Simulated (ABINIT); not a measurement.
Hubbard response calculation, with input and output: KCoF3 (part 1 of 4)

The run: hubbard response calculation of KCoF3 (Pm-3m, 5 atoms in the cell). Method and program: Kohn-Sham DFT of a periodic cell, LDA, DFT+U, JTH PAW LDA v2.0, spin-polarised (ABINIT 10.8.3).

The structure derives from an entry of the Crystallography Open Database.

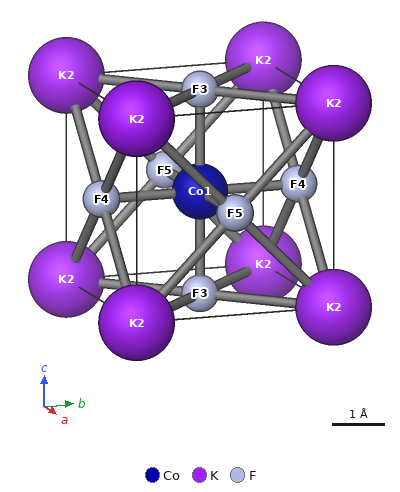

**Figure 1.** The input geometry (ball-and-stick view of the cell of the calculation, seen slightly off an axis; atoms are numbered from 1 in the order of the input). An atom can appear more than once, as a periodic image.

Results in brief:

```csv
quantity,value
outcome,converged
space group (tolerance 0.01 Å),Pm-3m (221)
electrons treated,47
free energy,−6757.6048 eV
Fermi energy,4.239 eV
gap on the k-point mesh,none (metallic)
net moment of the cell,3.00 μB
pressure,−7.35 GPa
largest force (length of the vector),under 0.001 eV/Å
hardware,"1 thread of Intel Xeon (Granite Rapids), 32 GiB of memory available, shared host"
wall time,11 min
peak memory,0.2 GiB
```

Notes:

Points of doubt noted for this run: cell small for linear response; cutoff too low for stress. The cell is under a tension of 7.4 GPa at this level, so it is not at its equilibrium volume.

The input:
```
# Datasets
ndtset 3

# Pseudopotentials
pp_dirpath "./"
pseudos "Co.LDA_PW-JTH.xml, K.LDA_PW-JTH.xml, F.LDA_PW-JTH.xml"

# Structure
acell 3*1.0
rprim
     7.6930750534     0.0000000000     0.0000000000
     0.0000000000     7.6930750534     0.0000000000
     0.0000000000     0.0000000000     7.6930750534
ntypat 3
znucl 27 19 9
natom 5
typat 1 2 3 3 3
xred
            1/2            1/2            1/2
            0.0            0.0            0.0
            1/2            1/2            0.0
            1/2            0.0            1/2
            0.0            1/2            1/2

# Plane-wave basis
ecut 22.0
pawecutdg 44.0

# k points
kptopt 2
ngkpt 4 4 4
nshiftk 1
shiftk 0.0 0.0 0.0

# Exchange and correlation
ixc 7

# Bands and occupations
nband 29
occopt 3
tsmear 0.05 eV

# Spin
nsppol 2
spinat
     0.0000000000     0.0000000000     2.0000000000
     0.0000000000     0.0000000000     0.0000000000
     0.0000000000     0.0000000000     0.0000000000
     0.0000000000     0.0000000000     0.0000000000
     0.0000000000     0.0000000000     0.0000000000
nsym 1

# DFT+U
usepawu 1
lpawu 2 -1 -1
upawu 0.0 0.0 0.0 eV
jpawu 0.0 0.0 0.0 eV
dmatpuopt 3

# SCF cycle
nstep 120
tolvrs 1.0e-9

# Output
prteig 0
prtebands 0
prtden 0
prtwf 0

# Linear response
irdwfk 1
macro_uj 1
pawujat 1
pawujv1 -0.1 eV
pawujv2 0.05 eV
pawujv3 0.1 eV
```

File gs.abi:
```
# Pseudopotentials
pp_dirpath "./"
pseudos "Co.LDA_PW-JTH.xml, K.LDA_PW-JTH.xml, F.LDA_PW-JTH.xml"

# Structure
acell 3*1.0
rprim
     7.6930750534     0.0000000000     0.0000000000
     0.0000000000     7.6930750534     0.0000000000
     0.0000000000     0.0000000000     7.6930750534
ntypat 3
znucl 27 19 9
natom 5
typat 1 2 3 3 3
xred
            1/2            1/2            1/2
            0.0            0.0            0.0
            1/2            1/2            0.0
            1/2            0.0            1/2
            0.0            1/2            1/2

# Plane-wave basis
ecut 22.0
pawecutdg 44.0

# k points
kptopt 2
ngkpt 4 4 4
nshiftk 1
shiftk 0.0 0.0 0.0

# Exchange and correlation
ixc 7

# Bands and occupations
nband 29
occopt 3
tsmear 0.05 eV

# Spin
nsppol 2
spinat
     0.0000000000     0.0000000000     2.0000000000
     0.0000000000     0.0000000000     0.0000000000
     0.0000000000     0.0000000000     0.0000000000
     0.0000000000     0.0000000000     0.0000000000
     0.0000000000     0.0000000000     0.0000000000
nsym 1

# DFT+U
usepawu 1
lpawu 2 -1 -1
upawu 0.0 0.0 0.0 eV
jpawu 0.0 0.0 0.0 eV
dmatpuopt 3

# SCF cycle
nstep 120
tolvrs 1.0e-9

# Output
prteig 0
prtebands 0
prtden 0
```

Run as:
```bash
abinit gs.abi > log 2>&1
ln -s gso_WFK runi_DS1_WFK
ln -s gso_WFK runi_DS2_WFK
ln -s gso_WFK runi_DS3_WFK
abinit run.abi > log 2>&1
lruj runo_DS1_LRUJ.nc runo_DS2_LRUJ.nc runo_DS3_LRUJ.nc > lruj.log 2>&1
```

Output:
```
.Version 10.8.3 of ABINIT
 DATASET    1 : space group P1 (#  1); Bravais aP (primitive triclinic)
================================================================================
 Values of the parameters that define the memory need for DATASET  1.
     intxc =       0    ionmov =       0      iscf =      17    lmnmax =      18
     lnmax =       6     mgfft =      36  mpssoang =       3    mqgrid =    3001
     natom =       5  nloc_mem =       2    nspden =       2   nspinor =       1
    nsppol =       2      nsym =       1    n1xccc =       1    ntypat =       3
    occopt =       3   xclevel =       1
       mpw =        2268          nfft =       46656          nkpt =          36
 PAW method is used; the additional fine FFT grid is defined by:
   mgfftf=        48    nfftf =    110592
================================================================================
================================================================================

 DATASET    2 : space group P1 (#  1); Bravais aP (primitive triclinic)
================================================================================
 Values of the parameters that define the memory need for DATASET  2.
     intxc =       0    ionmov =       0      iscf =      17    lmnmax =      18
     lnmax =       6     mgfft =      36  mpssoang =       3    mqgrid =    3001
     natom =       5  nloc_mem =       2    nspden =       2   nspinor =       1
    nsppol =       2      nsym =       1    n1xccc =       1    ntypat =       3
    occopt =       3   xclevel =       1
       mpw =        2268          nfft =       46656          nkpt =          36
 PAW method is used; the additional fine FFT grid is defined by:
   mgfftf=        48    nfftf =    110592
================================================================================
================================================================================

 DATASET    3 : space group P1 (#  1); Bravais aP (primitive triclinic)
================================================================================
 Values of the parameters that define the memory need for DATASET  3.
     intxc =       0    ionmov =       0      iscf =      17    lmnmax =      18
     lnmax =       6     mgfft =      36  mpssoang =       3    mqgrid =    3001
     natom =       5  nloc_mem =       2    nspden =       2   nspinor =       1
    nsppol =       2      nsym =       1    n1xccc =       1    ntypat =       3
    occopt =       3   xclevel =       1
       mpw =        2268          nfft =       46656          nkpt =          36
 PAW method is used; the additional fine FFT grid is defined by:
   mgfftf=        48    nfftf =    110592
================================================================================
================================================================================

--------------------------------------------------------------------------------
------------- Echo of variables that govern the present computation ------------
--------------------------------------------------------------------------------
 -outvars: echo values of preprocessed input variables --------
            acell      1.0000000000E+00  1.0000000000E+00  1.0000000000E+00 Bohr
              amu      5.89332000E+01  3.90983000E+01  1.89984032E+01
         atvshift1      -0.00367   -0.00367   -0.00367   -0.00367   -0.00367
                        -0.00367   -0.00367   -0.00367   -0.00367   -0.00367
                         0.00000    0.00000    0.00000    0.00000    0.00000
                         0.00000    0.00000    0.00000    0.00000    0.00000
                         0.00000    0.00000    0.00000    0.00000    0.00000
                         0.00000    0.00000    0.00000    0.00000    0.00000
                         0.00000    0.00000    0.00000    0.00000    0.00000
                         0.00000    0.00000    0.00000    0.00000    0.00000
                         0.00000    0.00000    0.00000    0.00000    0.00000
                         0.00000    0.00000    0.00000    0.00000    0.00000
         atvshift2       0.00184    0.00184    0.00184    0.00184    0.00184
                         0.00184    0.00184    0.00184    0.00184    0.00184
                         0.00000    0.00000    0.00000    0.00000    0.00000
                         0.00000    0.00000    0.00000    0.00000    0.00000
                         0.00000    0.00000    0.00000    0.00000    0.00000
                         0.00000    0.00000    0.00000    0.00000    0.00000
                         0.00000    0.00000    0.00000    0.00000    0.00000
                         0.00000    0.00000    0.00000    0.00000    0.00000
                         0.00000    0.00000    0.00000    0.00000    0.00000
                         0.00000    0.00000    0.00000    0.00000    0.00000
         atvshift3       0.00367    0.00367    0.00367    0.00367    0.00367
                         0.00367    0.00367    0.00367    0.00367    0.00367
                         0.00000    0.00000    0.00000    0.00000    0.00000
                         0.00000    0.00000    0.00000    0.00000    0.00000
                         0.00000    0.00000    0.00000    0.00000    0.00000
                         0.00000    0.00000    0.00000    0.00000    0.00000
                         0.00000    0.00000    0.00000    0.00000    0.00000
                         0.00000    0.00000    0.00000    0.00000    0.00000
                         0.00000    0.00000    0.00000    0.00000    0.00000
                         0.00000    0.00000    0.00000    0.00000    0.00000
           diemix      4.50000000E-01
        dmatpuopt           3
             ecut      2.20000000E+01 Hartree
           irdwfk           1
              ixc           7
           jdtset        1    2    3
           kptopt           2
         kptrlatt        4    0    0      0    4    0      0    0    4
          kptrlen      3.07723002E+01
            lpawu           2      -1      -1
         macro_uj        1
            natom           5
            nband          29
        natvshift        5
           ndtset           3
            ngfft          36      36      36
          ngfftdg          48      48      48
             nkpt          36
           nspden           2
           nsppol           2
            nstep         120
             nsym           1
           ntypat           3
           occopt           3
        pawecutdg      4.40000000E+01 Hartree
           pawujv1    -3.6749322176E-03 Hartree
           pawujv2     1.8374661088E-03 Hartree
           pawujv3     3.6749322176E-03 Hartree
           prtden           0
        prtebands           0
           prteig           0
            prtwf           0
            rprim      7.6930750534E+00  0.0000000000E+00  0.0000000000E+00
                       0.0000000000E+00  7.6930750534E+00  0.0000000000E+00
                       0.0000000000E+00  0.0000000000E+00  7.6930750534E+00
          spgroup           1
           spinat      0.0000000000E+00  0.0000000000E+00  2.0000000000E+00
                       0.0000000000E+00  0.0000000000E+00  0.0000000000E+00
                       0.0000000000E+00  0.0000000000E+00  0.0000000000E+00
                       0.0000000000E+00  0.0000000000E+00  0.0000000000E+00
                       0.0000000000E+00  0.0000000000E+00  0.0000000000E+00
           tolvrs      1.00000000E-09
           tsmear      1.83746611E-03 Hartree
            typat      1  2  3  3  3
          usepawu           1
           useylm           1
           xangst      2.0354999986E+00  2.0354999986E+00  2.0354999986E+00
                       0.0000000000E+00  0.0000000000E+00  0.0000000000E+00
                       2.0354999986E+00  2.0354999986E+00  0.0000000000E+00
                       2.0354999986E+00  0.0000000000E+00  2.0354999986E+00
                       0.0000000000E+00  2.0354999986E+00  2.0354999986E+00
            xcart      3.8465375267E+00  3.8465375267E+00  3.8465375267E+00
                       0.0000000000E+00  0.0000000000E+00  0.0000000000E+00
                       3.8465375267E+00  3.8465375267E+00  0.0000000000E+00
                       3.8465375267E+00  0.0000000000E+00  3.8465375267E+00
                       0.0000000000E+00  3.8465375267E+00  3.8465375267E+00
             xred      5.0000000000E-01  5.0000000000E-01  5.0000000000E-01
                       0.0000000000E+00  0.0000000000E+00  0.0000000000E+00
                       5.0000000000E-01  5.0000000000E-01  0.0000000000E+00
                       5.0000000000E-01  0.0000000000E+00  5.0000000000E-01
                       0.0000000000E+00  5.0000000000E-01  5.0000000000E-01
            znucl       27.00000   19.00000    9.00000

================================================================================

 chkinp: Checking input parameters for consistency, jdtset=   1.

 chkinp: Checking input parameters for consistency, jdtset=   2.

 chkinp: Checking input parameters for consistency, jdtset=   3.

================================================================================
== DATASET  1 ==================================================================

--- !DatasetInfo
iteration_state: {dtset: 1, }
dimensions: {natom: 5, nkpt: 36, mband: 29, nsppol: 2, nspinor: 1, nspden: 2, mpw: 2268, }
cutoff_energies: {ecut:  22.0, pawecutdg:  44.0, }
electrons: {nelect:   4.70000000E+01, charge:   0.00000000E+00, occopt:   3.00000000E+00, tsmear:   1.83746611E-03, }
meta: {optdriver: 0, ionmov: 0, optcell: 0, iscf: 17, paral_kgb: 0, }
...

 Exchange-correlation functional for the present dataset will be:
  LDA: Perdew-Wang 92 LSD fit to Ceperley-Alder data - ixc=7
  J.P.Perdew and Y.Wang, PRB 45, 13244 (1992)

 Real(R)+Recip(G) space primitive vectors, cartesian coordinates (Bohr,Bohr^-1):
 R(1)=  7.6930751  0.0000000  0.0000000  G(1)=  0.1299870  0.0000000  0.0000000
 R(2)=  0.0000000  7.6930751  0.0000000  G(2)=  0.0000000  0.1299870  0.0000000
 R(3)=  0.0000000  0.0000000  7.6930751  G(3)=  0.0000000  0.0000000  0.1299870
 Unit cell volume ucvol=  4.5530237E+02 bohr^3
 Angles (23,13,12)=  9.00000000E+01  9.00000000E+01  9.00000000E+01 degrees

 Coarse grid specifications (used for wave-functions):

 getcut: wavevector=  0.0000  0.0000  0.0000  ngfft=  36  36  36
         ecut(hartree)=     22.000   => boxcut(ratio)=   2.21629

 getcut : COMMENT -
  Note that boxcut > 2.2 ; recall that boxcut=Gcut(box)/Gcut(sphere) = 2
  is sufficient for exact treatment of convolution.
  Such a large boxcut is a waste : you could raise ecut
  e.g. ecut=   27.015613 Hartrees makes boxcut=2

 Fine grid specifications (used for densities):

 getcut: wavevector=  0.0000  0.0000  0.0000  ngfft=  48  48  48
         ecut(hartree)=     44.000   => boxcut(ratio)=   2.08954

--- Pseudopotential description ------------------------------------------------
- pspini: atom type   1  psp file is ./Co.LDA_PW-JTH.xml
 Pseudopotential format is: paw10
 basis_size (lnmax)=  6 (lmn_size= 18), orbitals=   0   0   1   1   2   2
 Spheres core radius: rc_sph= 2.10903434
 Shapefunction is SIN type: shapef(r)=[sin(pi*r/rshp)/(pi*r/rshp)]**2
 Radius for shape functions =  1.60384542
 Compensation charge density is not taken into account in XC energy/potential

- pspini: atom type   2  psp file is ./K.LDA_PW-JTH.xml
 Pseudopotential format is: paw10
 basis_size (lnmax)=  5 (lmn_size= 13), orbitals=   0   0   1   1   2
 Spheres core radius: rc_sph= 2.10865939
 Shapefunction is SIN type: shapef(r)=[sin(pi*r/rshp)/(pi*r/rshp)]**2
 Radius for shape functions =  2.00653367
 Compensation charge density is not taken into account in XC energy/potential

- pspini: atom type   3  psp file is ./F.LDA_PW-JTH.xml
 Pseudopotential format is: paw10
 basis_size (lnmax)=  4 (lmn_size=  8), orbitals=   0   0   1   1
 Spheres core radius: rc_sph= 1.40288605
 Shapefunction is SIN type: shapef(r)=[sin(pi*r/rshp)/(pi*r/rshp)]**2
 Radius for shape functions =  1.20455331
 Compensation charge density is not taken into account in XC energy/potential

   2.07906076E+03                                ecore*ucvol(ha*bohr**3)
--------------------------------------------------------------------------------

-inwffil : will read wavefunctions from disk file runi_DS1_WFK

 ******************************************
 DFT+U Method used: FLL
 ******************************************

================================================================================

--- !BeginCycle
iteration_state: {dtset: 1, }
solver: {iscf: 17, nstep: 120, nline: 4, wfoptalg: 10, }
tolerances: {tolvrs: 1.00E-09, }
...

     iter   Etot(hartree)      deltaE(h)  residm     nres2   difmagsph maxmagsph
 ETOT  1  -248.36228159460    -2.484E+02 2.573E-04 2.623E-03 2.666E+00 2.666E+00
 ETOT  2  -248.36227549903     6.096E-06 1.082E-04 8.794E-04 2.263E-03 2.668E+00
 ETOT  3  -248.36227421992     1.279E-06 6.972E-05 1.182E-04 5.501E-04 2.668E+00
 ETOT  4  -248.36227382249     3.974E-07 1.029E-04 4.808E-05 2.248E-04 2.668E+00
 ETOT  5  -248.36227385575    -3.326E-08 5.720E-05 2.719E-05 8.300E-05 2.668E+00
 ETOT  6  -248.36227384170     1.405E-08 8.890E-05 7.012E-06 4.765E-05 2.668E+00
 ETOT  7  -248.36227383799     3.707E-09 4.932E-05 2.294E-06 3.473E-05 2.668E+00
 ETOT  8  -248.36227383566     2.326E-09 7.588E-05 5.468E-07 1.142E-05 2.668E+00
 ETOT  9  -248.36227383525     4.179E-10 4.190E-05 3.519E-08 1.088E-05 2.668E+00
 ETOT 10  -248.36227383534    -9.283E-11 7.414E-05 5.684E-08 6.119E-06 2.668E+00
 ETOT 11  -248.36227383534     1.080E-12 3.519E-05 1.796E-09 2.710E-06 2.668E+00
 ETOT 12  -248.36227383534     9.663E-13 7.974E-05 7.677E-10 9.922E-08 2.668E+00

 At SCF step   12       nres2   =  7.68E-10 < tolvrs=  1.00E-09 =>converged.

 Cartesian components of stress tensor (hartree/bohr^3)
  sigma(1 1)=  2.51369666E-04  sigma(3 2)=  1.24099874E-11
  sigma(2 2)=  2.51369669E-04  sigma(3 1)= -1.15169423E-11
  sigma(3 3)=  2.51369630E-04  sigma(2 1)=  1.19513078E-11
```
